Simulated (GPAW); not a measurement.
# KF (Pm-3m): G0W0 on several meshes in GPAW

Wanted: mesh dependence and cost of G0W0 for KF (Pm-3m).

Main program and level: GPAW 26.7.0; LDA and many-body steps on it, plane waves.

## 1. Starting point

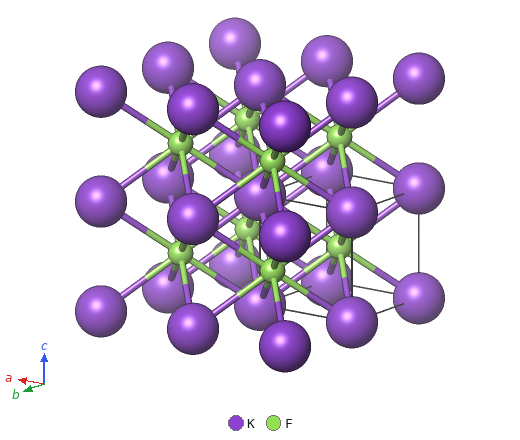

The cell as given, from a free direction (potassium purple, fluorine green). 2×2×2 cells are drawn. Some periodic images of atoms are drawn too.

As a file:

```xyz
2
Lattice="3.2590 0.0000 0.0000 0.0000 3.2590 0.0000 0.0000 0.0000 3.2590" Properties=species:S:1:pos:R:3 pbc="T T T"
K     0.0000    0.0000    0.0000
F     1.6295    1.6295    1.6295
```

The cell and positions are those that the Materials Project relaxed with its own functionals (PBE, PBE+U or r2SCAN), kept fixed. This is not the form that KF usually takes at ambient conditions.

## 2. Empty states on the mesh, 4×4×4 mesh, 320 bands

This step: GPAW 26.7.0; DFT, LDA, plane waves, PAW.

The sums over transitions need many empty states on a uniform mesh; this step solves for them.

run.py reads:

```python
import json
import numpy as np
from gpaw.mpi import world
from gpaw import GPAW

calc = GPAW('gs.gpw').fixed_density(kpts={'size': (4, 4, 4), 'gamma': True},
    parallel={'domain': 1, 'band': 1},
    txt='nscf.txt')
calc.diagonalize_full_hamiltonian(nbands=320)
calc.write('full.gpw', mode='all')
res = {}
kpts = calc.get_ibz_k_points()
res['kpts'] = kpts
res['eigenvalues'] = [calc.get_eigenvalues(kpt=k) for k in range(len(kpts))]
res['n_electrons'] = calc.get_number_of_electrons()

if world.rank == 0:
    with open('result.json', 'w') as f:
        json.dump(res, f, default=lambda x: x.tolist())
```

Run with:

```
$ mpirun -n 4 gpaw python run.py
```

Numbers of over 12 decimals in the logs are rounded to 6 here.

The program printed:

```text
Diagonalizing LCAO Hamiltonian
Converting LCAO to pw mode
convergence criteria:
- Maximum integral of absolute [eigenst]ate change: 4e-08 eV^2 / valence electron
maximum number of iterations: 100

SCF iterations
|iter     |     time |      energy | eigst |  dens |
|iter:   1|  |             | +2.29 |       |
|iter:   2|  |             | +1.19 |       |
|iter:   3|  |             | -0.08 |       |
[...]
|iter:   8|  |             | -6.13 |       |
|iter:   9|  |             | -7.19 |       |
|iter:  10|  |             | -8.12c|       |
SCF steps: 10
  __  _  _
 | _ |_)|_||  |
 |__||  | ||/\| - 26.7.0

Input parameters:
  mode=PW(ecut=600.0),
  convergence={'density': 1e-06, 'bands': -3},
  gpts=array([20, 20, 20]),
  kpts=MonkhorstPack(size=(4, 4, 4), gamma=True),
  maxiter=100,
  nbands=15,
  occupations=Occupations(name='fermi-dirac', width=0.001, fixmagmom=False),
  parallel={'domain': 1, 'band': 1},
  xc=XC(name='LDA')
Matrix size: 1189x1189
# Writing to full.gpw (mode='all')
  [... matrices ...]

timing:  # [seconds]
  Total: 4.513  # ━━━━━━━━━━━━━━━━━━━━━━━━━━━━━━━━━━━━━━━━━━━━━━━━━━━━━━━━━━━
```

Elapsed: 7.5 s, on 4 MPI ranks of Arm Neoverse V2, shared host; peak memory 1 GiB; 29 s of CPU time.

This step gave:

```
gap                                                           : 5.916 eV
k of the valence top                                          : 0.5, 0.5, 0
k of the conduction bottom                                    : 0, 0, 0
least direct gap                                              : 5.968 eV
k points computed                                             : 10
lowest point of the top converged band, above the valence top : 240.8900 eV
```

On this mesh the gap is 5.916 eV.

## 3. 4×4×4

G0W0 replaces the xc potential by the self-energy, built once from these orbitals. Only a window of levels is corrected, while the sums run over the empty bands that the input names.

This step: G0W0 on LDA, plane waves, PAW.

run.py reads:

```python
import json
import numpy as np
from gpaw.mpi import world
from gpaw.response.g0w0 import G0W0

gw = G0W0('full.gpw',
    filename='gw',
    kpts=[0, 7],
    bands=(6, 10),
    ecut=75,
    nbands=51,
    integrate_gamma='WS',
    ppa=True)
gw.calculate()
res = {mode: {k: v for k, v in r.items() if k != 'sigma_eskwn'}
       for mode, r in gw.all_results.items()}

if world.rank == 0:
    with open('result.json', 'w') as f:
        json.dump(res, f, default=lambda x: x.tolist())
```

Run with:

```
$ mpirun -n 4 gpaw python run.py
```

The program printed:

```text
Using integrator: PointIntegrator
FrequencyGridDescriptor(from 0.000+0.000j to 0.000+27.211j eV, 2 points)
Nonperiodic BCs:  [False False False]
Using integrator: PointIntegrator
FrequencyGridDescriptor(from 0.000+0.000j to 0.000+27.211j eV, 2 points)
Nonperiodic BCs:  [False False False]
  ___  _ _ _
 |   || | | |
 | | || | | |
 |__ ||_____|
 |___|

BZ k-points: Symmetries present (total): 48

  [... matrices ...]
64 k-points: 4 x 4 x 4 Monkhorst-Pack grid + [1/8,1/8,1/8]
10 k-points in the irreducible part of the Brillouin zone
       k-points in crystal coordinates                weights
   0:     0.00000000    0.00000000    0.00000000          1/64
   1:     0.25000000    0.00000000    0.00000000          6/64
   2:     0.25000000    0.25000000    0.00000000         12/64
   3:     0.25000000    0.25000000    0.25000000          8/64
   4:     0.50000000    0.00000000    0.00000000          3/64
   5:     0.50000000    0.25000000    0.00000000         12/64
   6:     0.50000000    0.25000000    0.25000000         12/64
   7:     0.50000000    0.50000000    0.00000000          3/64
   8:     0.50000000    0.50000000    0.25000000          6/64
   9:     0.50000000    0.50000000    0.50000000          1/64

Distributing spins, k-points and bands (1 x 2 x 4) over 4 processes
Number of blocks: 1

Quasi particle states:
k-points (IBZ indices): [0, 7]
Band range: (6, 10)
  [... matrices ...]
Computational parameters:
Plane wave cut-off: 75 eV
Number of bands: 51
Coulomb cutoff: None
Broadening: 0.1 eV

fxc modes: GW
Kernel: RPA
Using Godby-Needs plasmon-pole approximation:
  Fitting energy: i*E0, E0 = 1.000 Hartree
Summing all q:

Calculating screened Coulomb potential
No Coulomb truncation
FrequencyGridDescriptor(from 0.000+0.000j to 0.000+27.211j eV, 2 points)
Removing empty qpoint cache files...

Calculating chi0 body with:
    Ground state adapter containing:
    Number of spins: 1
    Number of kpoints: 64
    Number of irreducible kpoints: 10
    Number of completely occupied states: 8
    Number of partially occupied states: 8
    Occupied states memory: 0.9765625 M / cpu

    Linear response parametrization:
    q_c: [0.0, 0.0, 0.0]
    Number of frequency points: 2
    Planewave cutoff: 75.0
    Number of bands: 51
    Number of planewaves: 57
    Broadening (eta): 1e-06
    comm.size: 4
    kncomm.size: 4
    blockcomm.size: 1

    Memory estimate of potentially large arrays:
        chi0_wGG: 0.099152 M / cpu
Integrating chi0 body.

Symmetries of q_c:
    Direct symmetries (Uq -> q): 48
    Indirect symmetries (TUq -> q): 0
In total 48 allowed symmetries.

  [... matrices ...]
10 groups of equivalent kpoints. 84.375% reduction.

Integral kind: response function
Integrating chi0 head and wings.

Symmetries of q_c:
    Direct symmetries (Uq -> q): 48
    Indirect symmetries (TUq -> q): 0
In total 48 allowed symmetries.

  [... matrices ...]
10 groups of equivalent kpoints. 84.375% reduction.

Integral kind: response function wings

Calculating chi0 body with:
    Ground state adapter containing:
    Number of spins: 1
    Number of kpoints: 64
    Number of irreducible kpoints: 10
    Number of completely occupied states: 8
    Number of partially occupied states: 8
    Occupied states memory: 0.9765625 M / cpu

    Linear response parametrization:
[... the further q-points ...]

Results:
f:      Occupation numbers
eps:     KS-eigenvalues [eV]
vxc:     KS vxc [eV]
exx:     Exact exchange [eV]
sigma:   Self-energies [eV]
dsigma:  Self-energy derivatives
Z:       Renormalization factors
qp:      QP-energies [eV]

k-point 0 (0): (0.000, 0.000, 0.000)                GW
band       f     eps     vxc     exx   sigma  dsigma       Z      qp
                                                                   GW
   6   1.000   0.172 -23.293 -30.664   4.981  -0.237   0.808  -1.759
   7   1.000   0.172 -23.293 -30.665   4.981  -0.237   0.808  -1.761
   8   0.000   6.140 -11.158  -6.051  -3.077  -0.123   0.891   7.949
   9   0.000   8.313 -11.299  -5.111  -3.053  -0.124   0.890  11.102

k-point 1 (7): (0.500, 0.500, 0.000)                GW
band       f     eps     vxc     exx   sigma  dsigma       Z      qp
                                                                   GW
   6   1.000  -0.407 -22.183 -29.555   4.829  -0.235   0.810  -2.466
   7   1.000   0.224 -23.379 -30.805   5.034  -0.238   0.808  -1.708
   8   0.000   8.487 -11.804  -5.797  -3.018  -0.125   0.889  11.144
   9   0.000   8.955 -11.423  -5.243  -3.170  -0.125   0.889  11.631
```

It took 7.3 s on 4 MPI ranks; peak memory 0.93 GiB.

Numbers from this step:

| Property | Result |
| --- | --- |
| G0W0 gap on the points computed | 9.657 eV |
| least direct G0W0 gap on the computed points | 9.709 eV |
| Z at the valence top | 0.8076 |
| Z at the conduction bottom | 0.8908 |
| starting gap on the mesh | 5.916 eV |
| k of the valence top | 0.5, 0.5, 0 |
| k of the conduction bottom | 0, 0, 0 |

The gap on the mesh goes from 5.92 eV to 9.66 eV, a correction of +3.74 eV.

## 4. Empty states on the mesh, 6×6×6 mesh, 61 bands

This step: DFT, LDA, plane waves, PAW.

run.py reads:

```python
import json
import numpy as np
from gpaw.mpi import world
from gpaw import GPAW

calc = GPAW('gs.gpw').fixed_density(kpts={'size': (6, 6, 6), 'gamma': True},
    nbands=71,
    convergence={'bands': 61},
    txt='nscf.txt')
calc.write('full.gpw', mode='all')
res = {}
kpts = calc.get_ibz_k_points()
res['kpts'] = kpts
res['eigenvalues'] = [calc.get_eigenvalues(kpt=k) for k in range(len(kpts))]
res['n_electrons'] = calc.get_number_of_electrons()

if world.rank == 0:
    with open('result.json', 'w') as f:
        json.dump(res, f, default=lambda x: x.tolist())
```

Run with:

```
$ mpirun -n 4 gpaw python run.py
```

The program printed:

```text
Diagonalizing LCAO Hamiltonian
Converting LCAO to pw mode
convergence criteria:
- Maximum integral of absolute [eigenst]ate change: 4e-08 eV^2 / valence electron
maximum number of iterations: 100

SCF iterations
|iter     |     time |      energy | eigst |  dens |
|iter:   1|  |             | +4.18 |       |
|iter:   2|  |             | +2.88 |       |
|iter:   3|  |             | +1.43 |       |
[...]
|iter:  11|  |             | -6.89 |       |
|iter:  12|  |             | -7.35 |       |
|iter:  13|  |             | -7.79c|       |
SCF steps: 13
  __  _  _
 | _ |_)|_||  |
 |__||  | ||/\| - 26.7.0

Input parameters:
  mode=PW(ecut=600.0),
  convergence={'bands': 61},
  gpts=array([20, 20, 20]),
  kpts=MonkhorstPack(size=(6, 6, 6), gamma=True),
  maxiter=100,
  nbands=71,
  occupations=Occupations(name='fermi-dirac', width=0.001, fixmagmom=False),
  parallel={},
  xc=XC(name='LDA')
# Writing to full.gpw (mode='all')
  [... matrices ...]

timing:  # [seconds]
  Total: 0.035  # ━━━━━━━━━━━━━━━━━━━━━━━━━━━━━━━━━━━━━━━━━━━━━━━━━━━━━━━━━━━
```

It took 8.1 s on 4 MPI ranks; peak memory 0.66 GiB.

Numbers from this step:

| Property | Result |
| --- | --- |
| gap | 5.916 eV |
| k of the valence top | 0.5, 0.5, 0 |
| k of the conduction bottom | 0, 0, 0 |
| least direct gap | 5.968 eV |
| k points computed | 20 |
| lowest point of the top converged band, above the valence top | 68.9496 eV |

On this mesh the gap is 5.916 eV.

## 5. 6×6×6

This step: G0W0 on LDA, plane waves, PAW.

run.py reads:

```python
import json
import numpy as np
from gpaw.mpi import world
from gpaw.response.g0w0 import G0W0

gw = G0W0('full.gpw',
    filename='gw',
    kpts=[0, 16],
    bands=(6, 10),
    ecut=75,
    nbands=51,
    integrate_gamma='WS',
    ppa=True)
gw.calculate()
res = {mode: {k: v for k, v in r.items() if k != 'sigma_eskwn'}
       for mode, r in gw.all_results.items()}

if world.rank == 0:
    with open('result.json', 'w') as f:
        json.dump(res, f, default=lambda x: x.tolist())
```

Run with:

```
$ mpirun -n 4 gpaw python run.py
```

The program printed:

```text
Using integrator: PointIntegrator
FrequencyGridDescriptor(from 0.000+0.000j to 0.000+27.211j eV, 2 points)
Nonperiodic BCs:  [False False False]
Using integrator: PointIntegrator
FrequencyGridDescriptor(from 0.000+0.000j to 0.000+27.211j eV, 2 points)
Nonperiodic BCs:  [False False False]
  ___  _ _ _
 |   || | | |
 | | || | | |
 |__ ||_____|
 |___|

BZ k-points: Symmetries present (total): 48

  [... matrices ...]
216 k-points: 6 x 6 x 6 Monkhorst-Pack grid + [1/12,1/12,1/12]
20 k-points in the irreducible part of the Brillouin zone
       k-points in crystal coordinates                weights
   0:     0.00000000    0.00000000    0.00000000          1/216
   1:     0.16666667    0.00000000    0.00000000          6/216
   2:     0.16666667    0.16666667    0.00000000         12/216
[...]
9:     0.33333333    0.33333333    0.33333333          8/216
          ...
  19:     0.50000000    0.50000000    0.50000000          1/216

Distributing spins, k-points and bands (1 x 2 x 4) over 4 processes
Number of blocks: 1

Quasi particle states:
k-points (IBZ indices): [0, 16]
Band range: (6, 10)
  [... matrices ...]
Computational parameters:
Plane wave cut-off: 75 eV
Number of bands: 51
Coulomb cutoff: None
Broadening: 0.1 eV

fxc modes: GW
Kernel: RPA
Using Godby-Needs plasmon-pole approximation:
  Fitting energy: i*E0, E0 = 1.000 Hartree
Summing all q:

Calculating screened Coulomb potential
No Coulomb truncation
FrequencyGridDescriptor(from 0.000+0.000j to 0.000+27.211j eV, 2 points)
Removing empty qpoint cache files...

Calculating chi0 body with:
    Ground state adapter containing:
    Number of spins: 1
    Number of kpoints: 216
    Number of irreducible kpoints: 20
    Number of completely occupied states: 8
[...]
q_c: [1.3877787807814457e-17, 1.3877787807814457e-17, 1.3877787807814457e-17]
    Number of frequency points: 2
    Planewave cutoff: 75.0
    Number of bands: 51
    Number of planewaves: 57
    Broadening (eta): 1e-06
    comm.size: 4
    kncomm.size: 4
    blockcomm.size: 1

    Memory estimate of potentially large arrays:
        chi0_wGG: 0.099152 M / cpu
Integrating chi0 body.

Symmetries of q_c:
    Direct symmetries (Uq -> q): 48
    Indirect symmetries (TUq -> q): 0
In total 48 allowed symmetries.

  [... matrices ...]
20 groups of equivalent kpoints. 90.740741% reduction.

Integral kind: response function
Integrating chi0 head and wings.

Symmetries of q_c:
    Direct symmetries (Uq -> q): 48
    Indirect symmetries (TUq -> q): 0
In total 48 allowed symmetries.

  [... matrices ...]
20 groups of equivalent kpoints. 90.740741% reduction.

Integral kind: response function wings

Calculating chi0 body with:
    Ground state adapter containing:
    Number of spins: 1
    Number of kpoints: 216
    Number of irreducible kpoints: 20
    Number of completely occupied states: 8
    Number of partially occupied states: 8
[... the further q-points ...]

Results:
f:      Occupation numbers
eps:     KS-eigenvalues [eV]
vxc:     KS vxc [eV]
exx:     Exact exchange [eV]
sigma:   Self-energies [eV]
dsigma:  Self-energy derivatives
Z:       Renormalization factors
qp:      QP-energies [eV]

k-point 0 (0): (0.000, 0.000, 0.000)                GW
band       f     eps     vxc     exx   sigma  dsigma       Z      qp
                                                                   GW
   6   1.000   0.172 -23.293 -30.661   4.989  -0.240   0.806  -1.746
   7   1.000   0.172 -23.293 -30.661   4.989  -0.240   0.806  -1.746
   8   0.000   6.140 -11.158  -6.061  -3.069  -0.122   0.891   7.948
[...]
k-point 1 (16): (0.500, 0.500, 0.000)                GW
band       f     eps     vxc     exx   sigma  dsigma       Z      qp
                                                                   GW
[...]
8   0.000   8.487 -11.804  -5.799  -3.013  -0.125   0.889  11.146
   9   0.000   8.955 -11.423  -5.243  -3.163  -0.125   0.889  11.637
```

It took 22 s on 4 MPI ranks; peak memory 0.91 GiB.

Numbers from this step:

- G0W0 gap on the points computed: 9.641 eV
- least direct G0W0 gap on the computed points: 9.694 eV
- Z at the valence top: 0.8055
- Z at the conduction bottom: 0.8910
- starting gap on the mesh: 5.916 eV
- k of the valence top: 0.5, 0.5, 0
- k of the conduction bottom: 0, 0, 0

Against G0W0 in GPAW (4×4×4 mesh, 51 bands, screening to 75 eV, Godby-Needs plasmon pole), the gap moves by −0.017 eV.

## 6. Side by side

Times are wall times on 4 MPI ranks of Arm Neoverse V2, shared host, good to a factor of about two.

```csv
run,mesh,bands,screening cutoff (eV),DFT gap (eV),gap on the mesh (eV),direct (eV),time
4×4×4,4×4×4,51,75,5.916,9.657,9.709,7.3 s
6×6×6,6×6×6,51,75,5.916,9.641,9.694,22 s
```

## 7. What came out

* 4×4×4: 9.657 eV
* 6×6×6: 9.641 eV
* known limits: not at the basis limit; coarse k mesh

6×6×6: −0.017 eV against 4×4×4. Bands and cutoff are finite, so the gap is not at the basis limit. The miss can reach some tenths of an eV and take either sign; the mesh is an error of its own. These stock PAW sets were not made for GW. In the G0W0 runs levels were corrected at 2 k points alone, so a gap called «on the mesh» is the least over those, and an edge elsewhere would be missed. The 4×4×4 mesh is coarse for this cell, which bears on the long-range parts of exchange and screening.

[Paths, hosts, dates, memory and timing lines, banners, echoed tables and standing remarks are left out of the program output.]

[Logs are printed without paths, hosts, clocks, repeated set-up lines and the standing remarks that a program may print on its own settings, such as how far it seeks lower states.]

[Runs of the session that timed out or met a known fault of the program may be left out.]

[Hosts, paths, dates, database ids (printed as entryN), source tags and the programs' standing remarks are cut or masked in the printed files.]
